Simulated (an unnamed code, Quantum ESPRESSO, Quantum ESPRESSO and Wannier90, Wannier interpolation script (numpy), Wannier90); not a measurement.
## Spin Hall response of TaW

How well does TaW turn a charge current into a spin current?

Calculated with Quantum ESPRESSO and Wannier90; PBE, plane waves, spinors with spin–orbit coupling; Wannier interpolation.

**1. The structure**

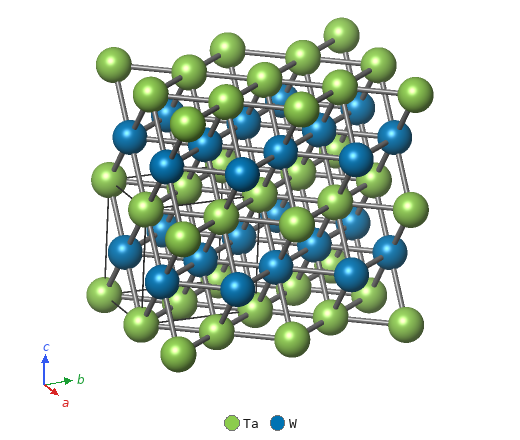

Start, viewed slightly off an axis; tantalum green, tungsten blue. 2×2×2 cells are drawn. This picture shows the conventional cell, with its axes. Some periodic images of atoms are drawn too.

Coordinates:

```cif
data_structure
_symmetry_space_group_name_H-M 'Cmmm'
_symmetry_Int_Tables_number 65
_cell_length_a 3.2283
_cell_length_b 4.6141
_cell_length_c 4.5214
_cell_angle_alpha 90.000
_cell_angle_beta 90.000
_cell_angle_gamma 90.000
_cell_volume 67.35
loop_
_atom_site_label
_atom_site_type_symbol
_atom_site_symmetry_multiplicity
_atom_site_Wyckoff_symbol
_atom_site_fract_x
_atom_site_fract_y
_atom_site_fract_z
_atom_site_occupancy
Ta1 Ta 2 a 0.00000 0.00000 0.00000 1
W1 W 2 c 0.50000 0.00000 0.50000 1
```

The cell is taken from the Materials Project. The cell comes from a database of computed structures and need not be a phase that has been made.

**2. The state with spin–orbit coupling**

Without spin–orbit coupling the spin Hall conductivity of a non-magnetic crystal vanishes, so the run uses two-component states. It also sets the energy scale for the windows of the Wannier step.

scf.in reads:

```
&control
  calculation = 'scf', prefix = 'w', outdir = './tmp', pseudo_dir = './pseudo'
/
&system
  ibrav = 0, nat = 2, ntyp = 2
  ecutwfc = 63
  occupations = 'smearing', smearing = 'gauss', degauss = 0.009996
  nbnd = 55
  noncolin = .true., lspinorb = .true.
/
&electrons
  conv_thr = 1e-09, mixing_beta = 0.4, mixing_mode = 'plain', electron_maxstep = 100
/
CELL_PARAMETERS angstrom
 1.61412879 -2.30702550 0.00000000
 1.61412879 2.30702550 0.00000000
 0.00000000 0.00000000 4.52139841
ATOMIC_SPECIES
 Ta 1.0 Ta.upf
 W 1.0 W.upf
ATOMIC_POSITIONS crystal
 Ta 0.00000000 0.00000000 0.00000000
 W 0.50000000 0.50000000 0.50000000
K_POINTS automatic
 10 10 6 0 0 0
```

Command:

```bash
$ OMP_NUM_THREADS=1 mpirun -n 2 pw.x -nk 2 -in scf.in > scf.out
```

The log of the run:

```text
[excerpt: banner, timings and solver notes left out]
Program PWSCF v.7.5 starts
     bravais-lattice index     =            0
     lattice parameter (alat)  =       5.3208  a.u.
     unit-cell volume          =     227.2427 (a.u.)^3
     number of atoms/cell      =            2
     number of atomic types    =            2
     number of electrons       =        27.00
     number of Kohn-Sham states=           55
     kinetic-energy cutoff     =      63.0000  Ry
     charge density cutoff     =     252.0000  Ry
     scf convergence threshold =      1.0E-09
     mixing beta               =       0.4000
     number of iterations used =            8  plain     mixing
     Exchange-correlation= PBE
                           (   1   4   3   4   0   0   0)
     Non magnetic calculation with spin-orbit
     celldm(1)=   5.320772  celldm(2)=   0.000000  celldm(3)=   0.000000
     celldm(4)=   0.000000  celldm(5)=   0.000000  celldm(6)=   0.000000
     crystal axes: (cart. coord. in units of alat)
               a(1) = (   0.573274  -0.819364   0.000000 )
               a(2) = (   0.573274   0.819364   0.000000 )
               a(3) = (   0.000000   0.000000   1.605821 )
     reciprocal axes: (cart. coord. in units 2 pi/alat)
               b(1) = (  0.872183 -0.610230  0.000000 )
               b(2) = (  0.872183  0.610230 -0.000000 )
               b(3) = ( -0.000000  0.000000  0.622735 )
     PseudoPot. # 1 for Ta read from file:
     ./pseudo/Ta.upf
     Pseudo is Norm-conserving + core correction, Zval = 13.0
     Generated using ONCVPSP code by D. R. Hamann
     PseudoPot. # 2 for W  read from file:
     ./pseudo/W.upf
     Pseudo is Norm-conserving + core correction, Zval = 14.0
     Generated using ONCVPSP code by D. R. Hamann
     atomic species   valence    mass     pseudopotential
     Ta               13.00     1.00000     Ta( 1.00)
     W                14.00     1.00000     W ( 1.00)
      8 Sym. Ops., with inversion, found
   Cartesian axes
     site n.     atom                  positions (alat units)
         1        Ta     tau(   1) = (   0.0000000   0.0000000   0.0000000  )
         2        W      tau(   2) = (   0.5732742   0.0000000   0.8029103  )
     number of k points=   124  Gaussian smearing, width (Ry)=  0.0100
     Number of k-points >= 100: set verbosity='high' to print them.
     Dense  grid:    15415 G-vectors     FFT dimensions: (  27,  27,  45)
     Estimated max dynamical RAM per process >     265.04 MB
[... cut ...]
     estimated scf accuracy    <       0.04632495 Ry
     iteration #  3     ecut=    63.00 Ry     beta= 0.40
     total energy              =    -282.47683102 Ry
     estimated scf accuracy    <       0.02144753 Ry
     iteration #  4     ecut=    63.00 Ry     beta= 0.40
     total energy              =    -282.47926910 Ry
     estimated scf accuracy    <       0.00038470 Ry
     iteration #  5     ecut=    63.00 Ry     beta= 0.40
     total energy              =    -282.47928935 Ry
     estimated scf accuracy    <       0.00000525 Ry
     iteration #  6     ecut=    63.00 Ry     beta= 0.40
     total energy              =    -282.47929092 Ry
     estimated scf accuracy    <       0.00000048 Ry
     iteration #  7     ecut=    63.00 Ry     beta= 0.40
     total energy              =    -282.47929100 Ry
     estimated scf accuracy    <       0.00000003 Ry
     iteration #  8     ecut=    63.00 Ry     beta= 0.40
     total energy              =    -282.47929101 Ry
     estimated scf accuracy    <          1.5E-09 Ry
     iteration #  9     ecut=    63.00 Ry     beta= 0.40
     End of self-consistent calculation
     Number of k-points >= 100: set verbosity='high' to print the bands.
     the Fermi energy is    20.1134 ev
!    total energy              =    -282.47929101 Ry
     estimated scf accuracy    <          1.1E-10 Ry
     smearing contrib. (-TS)   =      -0.00118565 Ry
     internal energy E=F+TS    =    -282.47810536 Ry
     The total energy is F=E-TS. E is the sum of the following terms:
     one-electron contribution =     -33.04797572 Ry
     hartree contribution      =      31.03989250 Ry
     xc contribution           =     -62.97914805 Ry
     ewald contribution        =    -217.49087409 Ry
     convergence has been achieved in   9 iterations
     XML data file, charge density, pseudopotentials, collected wavefunctions
     Called by init_run:
     Called by electrons:
     Called by c_bands:
     Called by *egterg:
     Called by h_psi:
                                        0.00s GPU  (    2621 calls)
     General routines
     Parallel routines
=------------------------------------------------------------------------------=
   JOB DONE.
=------------------------------------------------------------------------------=
=------------------------------------------------------------------------------=
   JOB DONE.
=------------------------------------------------------------------------------=
```

It took 7.2 min on 2 MPI ranks of Arm Neoverse N1, shared host.

This step gave:

```
Fermi energy : 20.11 eV
```

The run, held to time reversal, converged; its Fermi energy lies at 20.11 eV on this program's zero.

**3. States along a path**

A path that lies mostly off the mesh serves as the test of the interpolation.

bands.in reads:

```
&control
  calculation = 'bands', prefix = 'w', outdir = './tmp', pseudo_dir = './pseudo', verbosity = 'low'
/
&system
  ibrav = 0, nat = 2, ntyp = 2
  ecutwfc = 63
  occupations = 'smearing', smearing = 'gauss', degauss = 0.009996
  nbnd = 55
  noncolin = .true., lspinorb = .true.
/
&electrons
  conv_thr = 1e-09, mixing_beta = 0.4, mixing_mode = 'plain', electron_maxstep = 100, diago_full_acc = .true.
/
CELL_PARAMETERS angstrom
 1.61412879 -2.30702550 0.00000000
 1.61412879 2.30702550 0.00000000
 0.00000000 0.00000000 4.52139841
ATOMIC_SPECIES
 Ta 1.0 Ta.upf
 W 1.0 W.upf
ATOMIC_POSITIONS crystal
 Ta 0.00000000 0.00000000 0.00000000
 W 0.50000000 0.50000000 0.50000000
K_POINTS crystal_b
6
 0.00000000 0.00000000 0.00000000 10
 -0.50000000 0.50000000 0.00000000 10
 -0.37238032 0.62761968 0.00000000 10
 0.37238032 0.37238032 0.00000000 10
 0.00000000 0.00000000 0.00000000 10
 0.00000000 0.00000000 0.50000000 10
```

Command:

```bash
$ OMP_NUM_THREADS=1 mpirun -n 2 pw.x -nk 2 -in bands.in > bands.out
```

The log of the run:

```text
[excerpt: banner, timings and solver notes left out]
[banner, memory and clock lines left out]
     bravais-lattice index     =            0
     lattice parameter (alat)  =       5.3208  a.u.
     unit-cell volume          =     227.2427 (a.u.)^3
     number of atoms/cell      =            2
     number of atomic types    =            2
     number of electrons       =        27.00
     number of Kohn-Sham states=           55
     kinetic-energy cutoff     =      63.0000  Ry
     charge density cutoff     =     252.0000  Ry
     Exchange-correlation= PBE
[...]
-52.9993 -52.9993 -46.6247 -46.6247 -24.2718 -24.2718 -19.3401 -19.3401
   -14.5803 -14.5803 -14.2172 -14.2172 -10.8003 -10.8003 -10.2869 -10.2869
    13.9798  13.9798  14.3565  14.3565  18.5700  18.5700  19.2598  19.2598
    19.5618  19.5618  20.0030  20.0030  22.1671  22.1671  22.3347  22.3347
    23.1844  23.1844  23.5271  23.5271  23.6708  23.6708  24.6151  24.6151
    35.1353  35.1353  35.3497  35.3497  36.9486  36.9486  37.6693  37.6693
    39.5121  39.5121  39.6592  39.6592  41.3200  41.3200  41.8313
     XML data file, pseudopotentials, collected wavefunctions
                                        0.00s GPU  (    1500 calls)
                                        0.00s GPU  (    1500 calls)
```

Run time: 2.5 min. Hardware: 2 MPI ranks.

**4. States on the Wannier mesh**

This interface needs every point of a uniform mesh, without symmetry, and many empty states for the outer window.

nscf.in reads:

```
&control
  calculation = 'nscf', prefix = 'w', outdir = './tmp', pseudo_dir = './pseudo', verbosity = 'low'
/
&system
  ibrav = 0, nat = 2, ntyp = 2
  ecutwfc = 63
  occupations = 'smearing', smearing = 'gauss', degauss = 0.009996
  nbnd = 90
  noncolin = .true., lspinorb = .true.
  nosym = .true., noinv = .true.
/
&electrons
  conv_thr = 1e-09, mixing_beta = 0.4, mixing_mode = 'plain', electron_maxstep = 100, diago_full_acc = .true.
/
CELL_PARAMETERS angstrom
 1.61412879 -2.30702550 0.00000000
 1.61412879 2.30702550 0.00000000
 0.00000000 0.00000000 4.52139841
ATOMIC_SPECIES
 Ta 1.0 Ta.upf
 W 1.0 W.upf
ATOMIC_POSITIONS crystal
 Ta 0.00000000 0.00000000 0.00000000
 W 0.50000000 0.50000000 0.50000000
K_POINTS crystal
75
 0.0000000000 0.0000000000 0.0000000000 0.01333333
 0.0000000000 0.0000000000 0.3333333333 0.01333333
 0.0000000000 0.0000000000 0.6666666667 0.01333333
 ... (the rest of the uniform mesh)
```

Command:

```bash
$ OMP_NUM_THREADS=1 mpirun -n 2 pw.x -nk 2 -in nscf.in > nscf.out
```

The log of the run:

```text
[excerpt: banner, timings and solver notes left out]
[banner, memory and clock lines left out]
     bravais-lattice index     =            0
     lattice parameter (alat)  =       5.3208  a.u.
     unit-cell volume          =     227.2427 (a.u.)^3
     number of atoms/cell      =            2
     number of atomic types    =            2
     number of electrons       =        27.00
     number of Kohn-Sham states=           90
     kinetic-energy cutoff     =      63.0000  Ry
     charge density cutoff     =     252.0000  Ry
[...]
44.1551  44.1551  45.3310  45.3310  47.3367  47.3367  48.2922  48.2922
    48.8506  48.8506  49.2762  49.2762  50.3156  50.3156  52.5376  52.5376
    54.1991  54.1991  54.4545  54.4545  54.8738  54.8738  55.3429  55.3429
    59.7595  59.7595  60.3704  60.3704  61.3919  61.3919  61.6780  61.6780
    62.8677  62.8677
     the Fermi energy is    20.1667 ev
     (compare with:    20.1134 eV, computed in scf)
     XML data file, pseudopotentials, collected wavefunctions
                                        0.00s GPU  (    2117 calls)
                                        0.00s GPU  (    2117 calls)
```

The job ended after 7.8 min (2 MPI ranks).

**5. Overlaps, projections and spin matrices**

Overlaps between neighbouring points give spreads and the position operator; the spin matrices serve the spin current.

pw2wan.in reads:

```
&inputpp
  outdir = './tmp', prefix = 'w', seedname = 'w'
  write_mmn = .true., write_amn = .true., write_spn = .true., spn_formatted = .true.
/
```

Command:

```bash
$ OMP_NUM_THREADS=1 mpirun -n 2 pw2wannier90.x -in pw2wan.in > pw2wannier90.out
```

The log of the run:

```text
[excerpt: banner, timings and solver notes left out]
[banner, memory and clock lines left out]
     Reading nscf_save data
     ./tmp/w.save/
     IMPORTANT: XC functional enforced from input :
     Exchange-correlation= PBE
                           (   1   4   3   4   0   0   0)
     Any further DFT definition will be discarded
     Please, verify this is what you really want
     Reading collected, re-writing distributed wavefunctions
      Spin CASE ( non-collinear )
  Wannier mode is: standalone
  -----------------
  *** Reading nnkp
  -----------------
[...]
0.000000    0.000000    0.000000  1  1  1    1.000000
[... cut ...]
  *** Compute  A projections
  Number of local k points =       75
  AMN calculated
  ---------------
  *** Compute  M
  ---------------
  Number of local k points =       75
  MMN calculated
  ------------------
  *** Compute  Spin
  ------------------
  Number of local k points =       75
  SPIN calculated
  *** Orbital terms are not computed
  *** SHC terms are not computed
  ----------------
  *** Write bands
  ----------------
  *** Plot info is not printed
  *** Parity info is not printed
  ------------
  *** Stop pp
  ------------
     Internal routines:
     Internal routines:
```

Elapsed: 73 s, on 2 MPI ranks.

**6. Subspace and localisation**

Wannier90 first disentangles the subspace, then fixes the gauge.

w.win reads:

```
num_wann = 36
num_bands = 74
exclude_bands = 1-16
dis_win_max = 61.29
dis_froz_max = 23.11
dis_num_iter = 200
dis_conv_tol = 1e-7
dis_mix_ratio = 0.8
num_iter = 200
conv_tol = 1e-6
conv_window = 4
num_print_cycles = 50
guiding_centres = true
spinors = true
spn_formatted = true
write_u_matrices = true
begin projections
f=0.000000,0.000000,0.000000:s;p;d
f=0.500000,0.500000,0.500000:s;p;d
end projections
begin unit_cell_cart
ang
 1.61412879 -2.30702550 0.00000000
 1.61412879 2.30702550 0.00000000
 0.00000000 0.00000000 4.52139841
end unit_cell_cart
begin atoms_frac
Ta 0.00000000 0.00000000 0.00000000
W 0.50000000 0.50000000 0.50000000
end atoms_frac
mp_grid = 5 5 3
begin kpoints
 0.0000000000 0.0000000000 0.0000000000
 0.0000000000 0.0000000000 0.3333333333
 0.0000000000 0.0000000000 0.6666666667
 ... (the rest of the uniform mesh)
end kpoints
```

Command:

```bash
$ OMP_NUM_THREADS=1 mpirun -n 2 wannier90.x w > wannier90.out
```

The log of the run:

```text
[excerpt: banners, tables of k-points and intermediate centres left out]
                                    SYSTEM
                                    ------
                              Lattice Vectors (Ang)
                    a_1     1.614129  -2.307025   0.000000
                    a_2     1.614129   2.307025   0.000000
                    a_3     0.000000   0.000000   4.521398
                   Unit Cell Volume:      33.67389  (Ang^3)
                        Reciprocal-Space Vectors (Ang^-1)
                    b_1     1.946309  -1.361750   0.000000
                    b_2     1.946309   1.361750  -0.000000
                    b_3    -0.000000   0.000000   1.389655
 *----------------------------------------------------------------------------*
 |   Site       Fractional Coordinate          Cartesian Coordinate (Ang)     |
 +----------------------------------------------------------------------------+
 | ta   1   0.00000   0.00000   0.00000   |    0.00000   0.00000   0.00000    |
 | w    1   0.50000   0.50000   0.50000   |    1.61413   0.00000   2.26070    |
 *----------------------------------------------------------------------------*
                                ------------
                                K-POINT GRID
[... cut ...]
  WF centre and spread   18  ( -0.000023,  0.000094, -0.000009 )     1.06960714
  WF centre and spread   19  (  2.472751, -0.003010,  2.259534 )     1.12914997
  WF centre and spread   20  (  2.474098, -0.005558,  2.257485 )     1.14059517
  WF centre and spread   21  (  1.613271,  0.223454,  1.487606 )     1.21807418
  WF centre and spread   22  (  1.613475,  0.345085,  1.534763 )     1.20682383
  WF centre and spread   23  (  0.757599, -0.003042,  2.259119 )     1.15645377
  WF centre and spread   24  (  0.754872, -0.006071,  2.256964 )     1.14653987
  WF centre and spread   25  (  1.613477, -0.714322,  2.212371 )     1.25624491
  WF centre and spread   26  (  1.613763, -0.703119,  2.207221 )     1.24088947
  WF centre and spread   27  (  1.613093, -0.130608,  3.003615 )     1.21978567
  WF centre and spread   28  (  1.613546, -0.168504,  2.985998 )     1.21542100
  WF centre and spread   29  (  1.613581, -0.000016,  2.261684 )     1.09618269
  WF centre and spread   30  (  1.612897, -0.000053,  2.263215 )     1.09711180
  WF centre and spread   31  (  1.614617, -0.049985,  2.075499 )     1.13741928
  WF centre and spread   32  (  1.616589, -0.113601,  1.986822 )     1.16066738
  WF centre and spread   33  (  1.613444,  0.671506,  2.526769 )     1.24634269
  WF centre and spread   34  (  1.613618,  0.641354,  2.595749 )     1.22989243
  WF centre and spread   35  (  1.613919,  0.001701,  2.260732 )     1.01862049
  WF centre and spread   36  (  1.614081,  0.003177,  2.260692 )     1.01847938
  Sum of centres and spreads ( 29.053048, -0.011355, 40.695554 )    40.59145887
         Spreads (Ang^2)       Omega I      =    33.934097511
        ================       Omega D      =     0.005617082
                               Omega OD     =     6.651744300
    Final Spread (Ang^2)       Omega Total  =    40.591458894
 Writing checkpoint file w.chk... done
 *---------------------------------------------------------------------------*
 |                               PLOTTING                                    |
 *---------------------------------------------------------------------------*
 *===========================================================================*
 *===========================================================================*
 All done: wannier90 exiting
```

Hardware: 2 MPI ranks.

Wannier90's subspace iteration was stopped at its cap, which is common practice; the check of the interpolation is the first test of the model.

Numbers from this step:

- gauge-invariant spread: 33.93 Å²
- diagonal spread: 0.005617 Å²
- off-diagonal spread: 6.652 Å²
- total spread: 40.59 Å²

(Part 1 of 2 ends here.)

[Logs and program files are shortened in this print: banners, set-up blocks, solver, clock and traceback lines can be left out without a mark of their own.]

[Logs are printed without paths, hosts, clocks, repeated set-up lines and the standing remarks that a program may print on its own settings, such as how far it seeks lower states.]

[Hosts, paths, dates, database ids (printed as entryN), source tags and the programs' standing remarks are cut or masked in the printed files.]

[Where a cell is said to come from a database of computed structures, the database is the Materials Project.]

[Lattice constants of own cells that a recipe calls measured were typed without a cited source.]
